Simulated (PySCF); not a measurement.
# C₃H₄O: core binding energies at several levels of theory, part 2 of 4

PySCF 2.14.0. Atoms count from 0. The steps go on from the part before.

**6. Core-electron binding energies: PBE0, X2C**

The job: settings as JSON, then the geometry in Å.

```
{"job": {"kind": "xps", "xc": "PBE0"}, "charge": 0, "multiplicity": 1}
C      1.953914    -0.144338     0.539304
C      0.808737    -0.108657     0.150551
C     -0.564591    -0.082980    -0.343755
O     -1.379035     0.674497     0.508692
H      2.970569    -0.177847     0.884853
H     -0.545239     0.326385    -1.375023
H     -0.912405    -1.132859    -0.430004
H     -2.278253     0.626811     0.169646
```

Method: delta-SCF UKS PBE0, pcX-2 on the ionised atom, pcseg-1 elsewhere, spin-free X2C.

Log:

```text
ground state, core basis on atom 0 (C), 107 functions
  cycle   1  E = -191.63659890  |g| = 6.07e-01
  cycle   2  E = -191.58905013  |g| = 7.94e-01
  cycle   3  E = -191.70878537  |g| = 8.39e-02
  cycle   4  E = -191.70977255  |g| = 5.09e-02
  cycle   5  E = -191.71033693  |g| = 1.93e-02
  cycle   6  E = -191.71042556  |g| = 2.35e-03
  cycle   7  E = -191.71042675  |g| = 4.68e-04
  E(ground) = -191.71037502 Eh
hole in C 1s of atom 0
  cycle   1  E = -180.48947758  |g| = 1.51e+00
  cycle   2  E = -179.76134220  |g| = 1.79e+00
  cycle   3  E = -180.90491561  |g| = 5.62e-01
  cycle   4  E = -181.01409796  |g| = 2.59e-01
  cycle   5  E = -181.04548273  |g| = 5.33e-02
  cycle   6  E = -181.04697475  |g| = 1.88e-02
  cycle   7  E = -181.04719227  |g| = 7.14e-03
  cycle   8  E = -181.04729929  |g| = 4.91e-03
  cycle   9  E = -181.04736235  |g| = 2.59e-03
  cycle  10  E = -181.04738843  |g| = 6.60e-04
  cycle  11  E = -181.04738925  |g| = 1.74e-04
  E(ion) = -181.04734332 Eh   <S^2> = 0.7986   hole on atom = 1.000   binding energy = 290.156 eV
ground state, core basis on atom 1 (C), 107 functions
  cycle   1  E = -191.71167243  |g| = 6.23e-02
  cycle   2  E = -191.71118145  |g| = 5.02e-02
  cycle   3  E = -191.71131010  |g| = 4.47e-02
  cycle   4  E = -191.71180767  |g| = 1.34e-03
  cycle   5  E = -191.71180774  |g| = 1.47e-04
  E(ground) = -191.71184569 Eh
hole in C 1s of atom 1
  cycle   1  E = -180.48434774  |g| = 1.52e+00
  cycle   2  E = -179.76848757  |g| = 1.83e+00
  cycle   3  E = -180.82638085  |g| = 6.87e-01
  cycle   4  E = -181.00583187  |g| = 2.33e-01
  cycle   5  E = -181.03415465  |g| = 4.07e-02
  cycle   6  E = -181.03510389  |g| = 1.26e-02
  cycle   7  E = -181.03530191  |g| = 6.67e-03
  cycle   8  E = -181.03543355  |g| = 4.99e-03
  cycle   9  E = -181.03551786  |g| = 2.66e-03
  cycle  10  E = -181.03553601  |g| = 4.92e-04
  E(ion) = -181.03556836 Eh   <S^2> = 0.8082   hole on atom = 1.000   binding energy = 290.516 eV
ground state, core basis on atom 2 (C), 107 functions
  cycle   1  E = -191.71009419  |g| = 6.07e-02
  cycle   2  E = -191.71006182  |g| = 2.57e-02
  cycle   3  E = -191.71008190  |g| = 2.34e-02
  cycle   4  E = -191.71018516  |g| = 7.22e-03
  cycle   5  E = -191.71019847  |g| = 9.33e-04
  cycle   6  E = -191.71019878  |g| = 1.49e-04
  E(ground) = -191.71007436 Eh
hole in C 1s of atom 2
  cycle   1  E = -180.41123510  |g| = 1.51e+00
  cycle   2  E = -179.82860538  |g| = 1.76e+00
  cycle   3  E = -180.83922862  |g| = 4.89e-01
  cycle   4  E = -180.88519863  |g| = 3.60e-01
  cycle   5  E = -180.94938818  |g| = 5.85e-02
  cycle   6  E = -180.95081300  |g| = 1.99e-02
  cycle   7  E = -180.95096398  |g| = 4.98e-03
  cycle   8  E = -180.95097816  |g| = 1.70e-03
  cycle   9  E = -180.95098316  |g| = 6.81e-04
  cycle  10  E = -180.95098451  |g| = 2.46e-04
  E(ion) = -180.95086359 Eh   <S^2> = 0.7643   hole on atom = 1.000   binding energy = 292.773 eV
ground state, core basis on atom 3 (O), 107 functions
  cycle   1  E = -191.73735670  |g| = 9.07e-02
  cycle   2  E = -191.73726316  |g| = 3.43e-02
  cycle   3  E = -191.73717399  |g| = 3.97e-02
  cycle   4  E = -191.73746247  |g| = 8.04e-03
  cycle   5  E = -191.73747918  |g| = 1.06e-03
  cycle   6  E = -191.73747857  |g| = 1.66e-04
  E(ground) = -191.73708479 Eh
hole in O 1s of atom 3
  cycle   1  E = -171.15203614  |g| = 2.22e+00
  cycle   2  E = -170.78251939  |g| = 2.11e+00
  cycle   3  E = -171.85556930  |g| = 4.63e-01
  cycle   4  E = -171.85313212  |g| = 4.22e-01
  cycle   5  E = -171.94608184  |g| = 7.73e-02
  cycle   6  E = -171.94890331  |g| = 2.07e-02
  cycle   7  E = -171.94910844  |g| = 2.65e-03
  cycle   8  E = -171.94911193  |g| = 1.02e-03
  cycle   9  E = -171.94911273  |g| = 3.61e-04
  E(ion) = -171.94873692 Eh   <S^2> = 0.7586   hole on atom = 1.000   binding energy = 538.468 eV
```

Wall time 17 s (1 thread of Arm Neoverse N1, shared host); peak memory 0.4 GiB.

Binding energies by hole, beside the orbital energy of the ground state; the difference holds orbital relaxation and, for a density functional, its self-interaction error:

```
     hole  stands for                      environment  ΔSCF (eV)  −ε (eV)   ⟨S²⟩  measured (eV)
C1s on C0          C0           terminal alkyne carbon     290.16    278.3  0.799              –
C1s on C1          C1                    alkyne carbon     290.52    278.5  0.808              –
C1s on C2          C2  propargylic sp3 CH2 bonded to O     292.77    280.5  0.764         293.23
O1s on O3          O3                   alcohol oxygen     538.47    523.3  0.759         539.01
```

Measured: gas; Abu-samha, Wang, Carroll, Saethre, Boerve, Phys. Chem. Chem. Phys. 2026 (oxygen 1s photoelectron spectroscopy of gaseous alcohols).

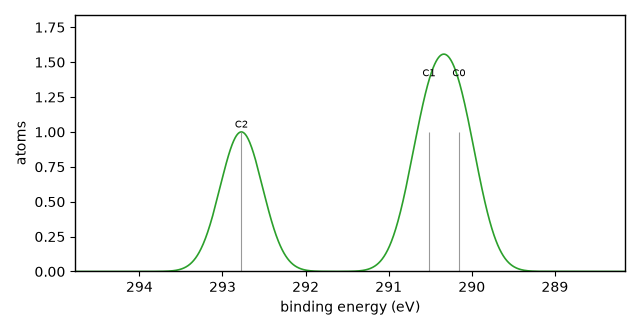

The C1s photoelectron lines, weighted by the number of atoms. Lines are broadened to a width of 0.60 eV (Gaussian).

**7. Core holes by ΔSCF: PBE, X2C**

Same as in step 6 but for these lines:

```diff
@@ -1,2 +1,2 @@
-{"job": {"kind": "xps", "xc": "PBE0"}, "charge": 0, "multiplicity": 1}
+{"job": {"kind": "xps", "xc": "PBE"}, "charge": 0, "multiplicity": 1}
 C      1.953914    -0.144338     0.539304
```

With the program's defaults for keys left out, this is: delta-SCF UKS PBE, pcX-2 on the ionised atom, pcseg-1 elsewhere, spin-free X2C.

Log:

```text
ground state, core basis on atom 0 (C), 107 functions
  cycle   1  E = -191.59804197  |g| = 7.15e-01
  cycle   2  E = -191.39108118  |g| = 1.24e+00
  cycle   3  E = -191.69878818  |g| = 1.54e-01
  cycle   4  E = -191.70210098  |g| = 9.38e-02
  cycle   5  E = -191.70362122  |g| = 5.53e-02
  cycle   6  E = -191.70437511  |g| = 5.48e-03
  cycle   7  E = -191.70438315  |g| = 1.04e-03
  cycle   8  E = -191.70438273  |g| = 3.67e-04
  E(ground) = -191.70429617 Eh
hole in C 1s of atom 0
  cycle   1  E = -180.49831346  |g| = 1.52e+00
  cycle   2  E = -177.62649679  |g| = 2.48e+00
  cycle   3  E = -180.64146716  |g| = 9.84e-01
  cycle   4  E = -180.98542053  |g| = 3.94e-01
  cycle   5  E = -180.99348109  |g| = 3.67e-01
  cycle   6  E = -181.05168194  |g| = 9.57e-02
  cycle   7  E = -181.05635363  |g| = 2.35e-02
  cycle   8  E = -181.05658005  |g| = 7.42e-03
  cycle   9  E = -181.05661135  |g| = 1.68e-03
  cycle  10  E = -181.05661557  |g| = 7.06e-04
  cycle  11  E = -181.05661680  |g| = 3.25e-04
  E(ion) = -181.05654245 Eh   <S^2> = 0.7793   hole on atom = 1.000   binding energy = 289.740 eV
ground state, core basis on atom 1 (C), 107 functions
  cycle   1  E = -191.70514145  |g| = 7.77e-02
  cycle   2  E = -191.70325628  |g| = 9.09e-02
  cycle   3  E = -191.70352335  |g| = 8.44e-02
  cycle   4  E = -191.70533449  |g| = 7.58e-03
  cycle   5  E = -191.70535048  |g| = 6.58e-04
  cycle   6  E = -191.70535100  |g| = 3.47e-04
  E(ground) = -191.70539462 Eh
hole in C 1s of atom 1
  cycle   1  E = -180.49315944  |g| = 1.53e+00
  cycle   2  E = -178.76477358  |g| = 2.38e+00
  cycle   3  E = -180.86757409  |g| = 6.67e-01
  cycle   4  E = -180.98164899  |g| = 4.14e-01
  cycle   5  E = -181.03447871  |g| = 1.51e-01
  cycle   6  E = -181.04028460  |g| = 8.70e-02
  cycle   7  E = -181.04431850  |g| = 1.33e-02
  cycle   8  E = -181.04441513  |g| = 4.76e-03
  cycle   9  E = -181.04443835  |g| = 1.90e-03
  cycle  10  E = -181.04444699  |g| = 5.80e-04
  cycle  11  E = -181.04444780  |g| = 1.78e-04
  E(ion) = -181.04448518 Eh   <S^2> = 0.7828   hole on atom = 1.000   binding energy = 290.098 eV
ground state, core basis on atom 2 (C), 107 functions
  cycle   1  E = -191.70380407  |g| = 7.55e-02
  cycle   2  E = -191.70351724  |g| = 4.62e-02
  cycle   3  E = -191.70342546  |g| = 4.95e-02
  cycle   4  E = -191.70383116  |g| = 2.12e-02
  cycle   5  E = -191.70394389  |g| = 3.06e-03
  cycle   6  E = -191.70394644  |g| = 3.99e-04
  E(ground) = -191.70378130 Eh
hole in C 1s of atom 2
  cycle   1  E = -180.42056515  |g| = 1.52e+00
  cycle   2  E = -178.93201121  |g| = 2.30e+00
  cycle   3  E = -180.67656487  |g| = 7.50e-01
  cycle   4  E = -180.72484377  |g| = 6.61e-01
  cycle   5  E = -180.95295476  |g| = 1.33e-01
  cycle   6  E = -180.96122307  |g| = 3.68e-02
  cycle   7  E = -180.96193411  |g| = 8.19e-03
  cycle   8  E = -180.96195139  |g| = 5.03e-03
  cycle   9  E = -180.96196146  |g| = 1.00e-03
  cycle  10  E = -180.96196154  |g| = 1.87e-04
  E(ion) = -180.96180249 Eh   <S^2> = 0.7613   hole on atom = 1.000   binding energy = 292.304 eV
ground state, core basis on atom 3 (O), 107 functions
  cycle   1  E = -191.73148613  |g| = 1.13e-01
  cycle   2  E = -191.73112587  |g| = 5.24e-02
  cycle   3  E = -191.73045830  |g| = 7.74e-02
  cycle   4  E = -191.73149721  |g| = 2.26e-02
  cycle   5  E = -191.73162899  |g| = 2.62e-03
  cycle   6  E = -191.73163071  |g| = 4.72e-04
  E(ground) = -191.73110859 Eh
hole in O 1s of atom 3
  cycle   1  E = -171.15656888  |g| = 2.24e+00
  cycle   2  E = -167.15131536  |g| = 3.19e+00
  cycle   3  E = -170.82282470  |g| = 1.40e+00
  cycle   4  E = -171.76924563  |g| = 5.86e-01
  cycle   5  E = -171.60477038  |g| = 7.96e-01
  cycle   6  E = -171.94610351  |g| = 1.35e-01
  cycle   7  E = -171.95432525  |g| = 3.12e-02
  cycle   8  E = -171.95469369  |g| = 8.37e-03
  cycle   9  E = -171.95473042  |g| = 1.59e-03
  cycle  10  E = -171.95473197  |g| = 2.60e-04
  E(ion) = -171.95424711 Eh   <S^2> = 0.7570   hole on atom = 1.000   binding energy = 538.156 eV
```

Run time: 12 s. Hardware: 1 thread of Arm Neoverse N1, shared host; peak memory 0.4 GiB.

Binding energies by hole, beside the orbital energy of the ground state; the difference holds orbital relaxation and, for a density functional, its self-interaction error:

```
     hole  stands for                      environment  ΔSCF (eV)  −ε (eV)   ⟨S²⟩  measured (eV)
C1s on C0          C0           terminal alkyne carbon     289.74    269.0  0.779              –
C1s on C1          C1                    alkyne carbon     290.10    269.2  0.783              –
C1s on C2          C2  propargylic sp3 CH2 bonded to O     292.30    271.2  0.761         293.23
O1s on O3          O3                   alcohol oxygen     538.16    510.9  0.757         539.01
```

Measured: gas; Abu-samha, Wang, Carroll, Saethre, Boerve, Phys. Chem. Chem. Phys. 2026 (oxygen 1s photoelectron spectroscopy of gaseous alcohols).

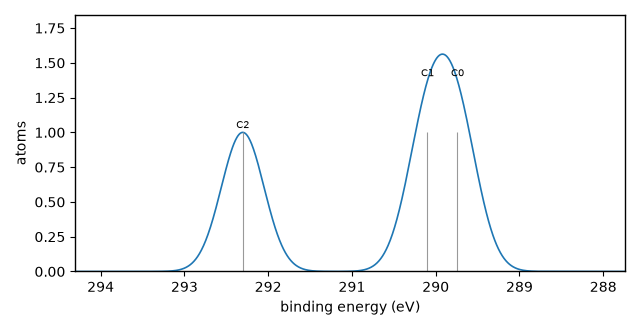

The C1s photoelectron lines, weighted by the number of atoms. Lines are broadened to a width of 0.60 eV (Gaussian).

**8. Core-electron binding energies: TPSS, X2C**

Same as in step 7 but for these lines:

```diff
@@ -1,2 +1,2 @@
-{"job": {"kind": "xps", "xc": "PBE"}, "charge": 0, "multiplicity": 1}
+{"job": {"kind": "xps", "xc": "TPSS"}, "charge": 0, "multiplicity": 1}
 C      1.953914    -0.144338     0.539304
```

Method: delta-SCF UKS TPSS, pcX-2 on the ionised atom, pcseg-1 elsewhere, spin-free X2C.

Log:

```text
ground state, core basis on atom 0 (C), 107 functions
  cycle   1  E = -191.86332717  |g| = 7.08e-01
  cycle   2  E = -191.69549095  |g| = 1.15e+00
  cycle   3  E = -191.96074555  |g| = 1.42e-01
  cycle   4  E = -191.96367424  |g| = 8.31e-02
  cycle   5  E = -191.96486636  |g| = 4.93e-02
  cycle   6  E = -191.96547467  |g| = 4.79e-03
  cycle   7  E = -191.96548241  |g| = 1.06e-03
  cycle   8  E = -191.96548025  |g| = 2.82e-04
  E(ground) = -191.96538817 Eh
hole in C 1s of atom 0
  cycle   1  E = -180.72796038  |g| = 1.52e+00
  cycle   2  E = -178.01258053  |g| = 2.42e+00
  cycle   3  E = -180.89591377  |g| = 9.57e-01
  cycle   4  E = -181.22841760  |g| = 3.63e-01
  cycle   5  E = -181.23768531  |g| = 3.37e-01
  cycle   6  E = -181.28663145  |g| = 8.53e-02
  cycle   7  E = -181.29029967  |g| = 2.21e-02
  cycle   8  E = -181.29052119  |g| = 6.61e-03
  cycle   9  E = -181.29055870  |g| = 2.27e-03
  cycle  10  E = -181.29057070  |g| = 9.95e-04
  cycle  11  E = -181.29057426  |g| = 3.46e-04
  E(ion) = -181.29048911 Eh   <S^2> = 0.7861   hole on atom = 1.000   binding energy = 290.479 eV
ground state, core basis on atom 1 (C), 107 functions
  cycle   1  E = -191.96632248  |g| = 4.40e-01
  cycle   2  E = -191.96461929  |g| = 8.74e-02
  cycle   3  E = -191.94867107  |g| = 2.64e-01
  cycle   4  E = -191.96653427  |g| = 5.83e-03
  cycle   5  E = -191.96654497  |g| = 8.89e-04
  cycle   6  E = -191.96654464  |g| = 5.48e-04
  cycle   7  E = -191.96654321  |g| = 9.94e-05
  E(ground) = -191.96657942 Eh
hole in C 1s of atom 1
  cycle   1  E = -180.72554756  |g| = 1.53e+00
  cycle   2  E = -179.46406310  |g| = 2.17e+00
  cycle   3  E = -181.04594217  |g| = 7.44e-01
  cycle   4  E = -181.19247509  |g| = 4.08e-01
  cycle   5  E = -181.26808215  |g| = 1.50e-01
  cycle   6  E = -181.28047705  |g| = 4.58e-02
  cycle   7  E = -181.28121124  |g| = 1.70e-02
  cycle   8  E = -181.28138529  |g| = 4.93e-03
  cycle   9  E = -181.28142606  |g| = 2.61e-03
  cycle  10  E = -181.28144673  |g| = 7.77e-04
  cycle  11  E = -181.28144814  |g| = 1.45e-04
  E(ion) = -181.28146696 Eh   <S^2> = 0.7914   hole on atom = 1.000   binding energy = 290.757 eV
ground state, core basis on atom 2 (C), 107 functions
  cycle   1  E = -191.96464598  |g| = 4.29e-01
  cycle   2  E = -191.96443528  |g| = 4.34e-02
  cycle   3  E = -191.96343184  |g| = 8.07e-02
  cycle   4  E = -191.96470280  |g| = 1.87e-02
  cycle   5  E = -191.96479099  |g| = 2.87e-03
  cycle   6  E = -191.96479318  |g| = 3.28e-04
  E(ground) = -191.96464296 Eh
hole in C 1s of atom 2
  cycle   1  E = -180.64533874  |g| = 1.52e+00
  cycle   2  E = -179.32978561  |g| = 2.22e+00
  cycle   3  E = -180.94606221  |g| = 6.98e-01
  cycle   4  E = -180.98397026  |g| = 6.18e-01
  cycle   5  E = -181.18601545  |g| = 1.16e-01
  cycle   6  E = -181.19235352  |g| = 3.33e-02
  cycle   7  E = -181.19285245  |g| = 1.04e-02
  cycle   8  E = -181.19289243  |g| = 3.76e-03
  cycle   9  E = -181.19289962  |g| = 9.07e-04
  cycle  10  E = -181.19290011  |g| = 3.63e-04
  E(ion) = -181.19273146 Eh   <S^2> = 0.7630   hole on atom = 1.000   binding energy = 293.119 eV
ground state, core basis on atom 3 (O), 107 functions
  cycle   1  E = -191.99188250  |g| = 7.01e-01
  cycle   2  E = -191.99155264  |g| = 5.42e-02
  cycle   3  E = -191.98980046  |g| = 1.09e-01
  cycle   4  E = -191.99194184  |g| = 2.00e-02
  cycle   5  E = -191.99204642  |g| = 1.98e-03
  cycle   6  E = -191.99204597  |g| = 3.97e-04
  E(ground) = -191.99144402 Eh
hole in O 1s of atom 3
  cycle   1  E = -171.38595059  |g| = 2.23e+00
  cycle   2  E = -167.70120937  |g| = 3.09e+00
  cycle   3  E = -171.33377613  |g| = 1.20e+00
  cycle   4  E = -171.99387515  |g| = 5.87e-01
  cycle   5  E = -171.92434532  |g| = 6.87e-01
  cycle   6  E = -172.17843103  |g| = 1.18e-01
  cycle   7  E = -172.18461448  |g| = 2.51e-02
  cycle   8  E = -172.18486790  |g| = 6.14e-03
  cycle   9  E = -172.18488731  |g| = 1.06e-03
  cycle  10  E = -172.18488856  |g| = 1.84e-04
  E(ion) = -172.18429862 Eh   <S^2> = 0.7574   hole on atom = 1.000   binding energy = 538.980 eV
```

It took 19 s on 1 thread of Arm Neoverse N1, shared host; peak memory 0.4 GiB.

Binding energies by hole, beside the orbital energy of the ground state; the difference holds orbital relaxation and, for a density functional, its self-interaction error:

```
     hole  stands for                      environment  ΔSCF (eV)  −ε (eV)   ⟨S²⟩  measured (eV)
C1s on C0          C0           terminal alkyne carbon     290.48    271.8  0.786              –
C1s on C1          C1                    alkyne carbon     290.76    271.9  0.791              –
C1s on C2          C2  propargylic sp3 CH2 bonded to O     293.12    274.0  0.763         293.23
O1s on O3          O3                   alcohol oxygen     538.98    514.4  0.757         539.01
```

Measured: gas; Abu-samha, Wang, Carroll, Saethre, Boerve, Phys. Chem. Chem. Phys. 2026 (oxygen 1s photoelectron spectroscopy of gaseous alcohols).

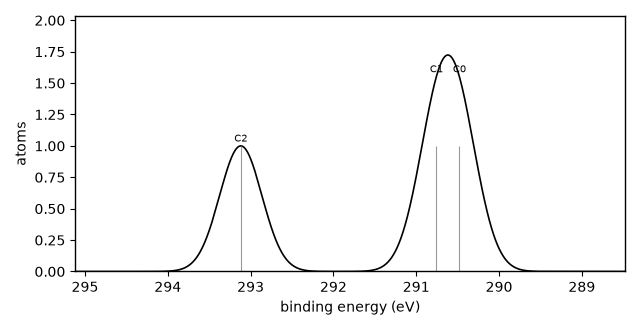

The C1s photoelectron lines, weighted by the number of atoms. Lines are broadened to a width of 0.60 eV (Gaussian).

**9. Core holes by ΔSCF: HF, X2C**

Same as in step 8 but for these lines:

```diff
@@ -1,2 +1,2 @@
-{"job": {"kind": "xps", "xc": "TPSS"}, "charge": 0, "multiplicity": 1}
+{"job": {"kind": "xps", "xc": "HF"}, "charge": 0, "multiplicity": 1}
 C      1.953914    -0.144338     0.539304
```

Method: delta-SCF UKS HF, pcX-2 on the ionised atom, pcseg-1 elsewhere, spin-free X2C.

Log:

```text
ground state, core basis on atom 0 (C), 107 functions
  cycle   1  E = -190.69752403  |g| = 5.50e-01
  cycle   2  E = -190.76096741  |g| = 2.79e-01
  cycle   3  E = -190.77605517  |g| = 6.26e-02
  cycle   4  E = -190.77710123  |g| = 1.97e-02
  cycle   5  E = -190.77719705  |g| = 5.24e-03
  cycle   6  E = -190.77720431  |g| = 1.36e-03
  cycle   7  E = -190.77720494  |g| = 3.82e-04
  E(ground) = -190.77720494 Eh
hole in C 1s of atom 0
  cycle   1  E = -179.54083251  |g| = 1.49e+00
  cycle   2  E = -179.79535445  |g| = 9.35e-01
  cycle   3  E = -180.08133914  |g| = 2.02e-01
  cycle   4  E = -180.09898044  |g| = 5.17e-02
  cycle   5  E = -180.10112461  |g| = 2.68e-02
  cycle   6  E = -180.10339428  |g| = 2.39e-02
  cycle   7  E = -180.10643719  |g| = 2.07e-02
  cycle   8  E = -180.11076926  |g| = 1.39e-02
  cycle   9  E = -180.11143876  |g| = 2.26e-03
  cycle  10  E = -180.11144738  |g| = 9.79e-04
  cycle  11  E = -180.11144933  |g| = 4.22e-04
  E(ion) = -180.11144933 Eh   <S^2> = 1.1494   hole on atom = 1.000   binding energy = 290.230 eV
ground state, core basis on atom 1 (C), 107 functions
  cycle   1  E = -190.77920326  |g| = 2.78e-02
  cycle   2  E = -190.77928682  |g| = 9.06e-03
  cycle   3  E = -190.77930119  |g| = 5.55e-03
  cycle   4  E = -190.77930838  |g| = 3.30e-04
  E(ground) = -190.77930838 Eh
hole in C 1s of atom 1
  cycle   1  E = -179.53744183  |g| = 1.50e+00
  cycle   2  E = -179.75280377  |g| = 9.79e-01
  cycle   3  E = -180.06899147  |g| = 2.22e-01
  cycle   4  E = -180.08996169  |g| = 5.15e-02
  cycle   5  E = -180.09224310  |g| = 2.85e-02
  cycle   6  E = -180.09440933  |g| = 2.67e-02
  cycle   7  E = -180.09788760  |g| = 2.47e-02
  cycle   8  E = -180.10570923  |g| = 1.65e-02
  cycle   9  E = -180.10628177  |g| = 3.82e-03
  cycle  10  E = -180.10627913  |g| = 2.96e-03
  cycle  11  E = -180.10629362  |g| = 2.10e-03
  cycle  12  E = -180.10630270  |g| = 1.26e-03
  cycle  13  E = -180.10630898  |g| = 5.56e-04
  cycle  14  E = -180.10631040  |g| = 1.20e-04
  E(ion) = -180.10631040 Eh   <S^2> = 1.2609   hole on atom = 1.000   binding energy = 290.427 eV
ground state, core basis on atom 2 (C), 107 functions
  cycle   1  E = -190.77717713  |g| = 3.11e-02
  cycle   2  E = -190.77731179  |g| = 6.23e-03
  cycle   3  E = -190.77732183  |g| = 2.71e-03
  cycle   4  E = -190.77732362  |g| = 6.11e-04
  cycle   5  E = -190.77732378  |g| = 3.52e-04
  E(ground) = -190.77732378 Eh
hole in C 1s of atom 2
  cycle   1  E = -179.45723440  |g| = 1.49e+00
  cycle   2  E = -179.77801443  |g| = 8.02e-01
  cycle   3  E = -179.98581095  |g| = 1.58e-01
  cycle   4  E = -179.99568800  |g| = 5.52e-02
  cycle   5  E = -179.99732397  |g| = 1.96e-02
  cycle   6  E = -179.99786987  |g| = 1.30e-02
  cycle   7  E = -179.99826989  |g| = 7.48e-03
  cycle   8  E = -179.99844534  |g| = 3.92e-03
  cycle   9  E = -179.99849837  |g| = 3.17e-03
  cycle  10  E = -179.99854057  |g| = 2.93e-03
  cycle  11  E = -179.99861917  |g| = 2.61e-03
  cycle  12  E = -179.99872055  |g| = 2.19e-03
  cycle  13  E = -179.99885150  |g| = 1.30e-03
  cycle  14  E = -179.99888931  |g| = 3.64e-04
  cycle  15  E = -179.99889026  |g| = 1.88e-04
  E(ion) = -179.99889026 Eh   <S^2> = 0.8493   hole on atom = 1.000   binding energy = 293.296 eV
ground state, core basis on atom 3 (O), 107 functions
  cycle   1  E = -190.80502668  |g| = 3.53e-02
  cycle   2  E = -190.80512872  |g| = 7.39e-03
  cycle   3  E = -190.80513655  |g| = 4.30e-03
  cycle   4  E = -190.80514008  |g| = 5.64e-04
  cycle   5  E = -190.80514019  |g| = 2.76e-04
  E(ground) = -190.80514019 Eh
hole in O 1s of atom 3
  cycle   1  E = -170.21732015  |g| = 2.19e+00
  cycle   2  E = -170.73412394  |g| = 1.14e+00
  cycle   3  E = -171.00937777  |g| = 1.07e-01
  cycle   4  E = -171.01275057  |g| = 2.55e-02
  cycle   5  E = -171.01314238  |g| = 1.60e-02
  cycle   6  E = -171.01336677  |g| = 6.65e-03
  cycle   7  E = -171.01342928  |g| = 2.22e-03
  cycle   8  E = -171.01343855  |g| = 1.07e-03
  cycle   9  E = -171.01344192  |g| = 8.17e-04
  cycle  10  E = -171.01344487  |g| = 7.35e-04
  cycle  11  E = -171.01345016  |g| = 6.18e-04
  cycle  12  E = -171.01345706  |g| = 4.65e-04
  E(ion) = -171.01345706 Eh   <S^2> = 0.7714   hole on atom = 1.000   binding energy = 538.559 eV
```

Run time: 8.8 s. Hardware: 1 thread of Arm Neoverse N1, shared host; peak memory 0.4 GiB.

The holes in one table. −ε is the ground-state orbital energy:

```csv
hole,stands for,environment,ΔSCF (eV),−ε (eV),⟨S²⟩,measured (eV)
C1s on C0,C0,terminal alkyne carbon,290.23 (doubtful),305.8,1.149,–
C1s on C1,C1,alkyne carbon,290.43 (doubtful),305.9,1.261,–
C1s on C2,C2,propargylic sp3 CH2 bonded to O,293.30,308.0,0.849,293.23
O1s on O3,O3,alcohol oxygen,538.56,560.2,0.771,539.01
```

Measured: gas; Abu-samha, Wang, Carroll, Saethre, Boerve, Phys. Chem. Chem. Phys. 2026 (oxygen 1s photoelectron spectroscopy of gaseous alcohols).

Doubtful: the ion did not converge, its hole moved, or its ⟨S²⟩ is well above 0.75.

(Part 2 of 4 ends here.)
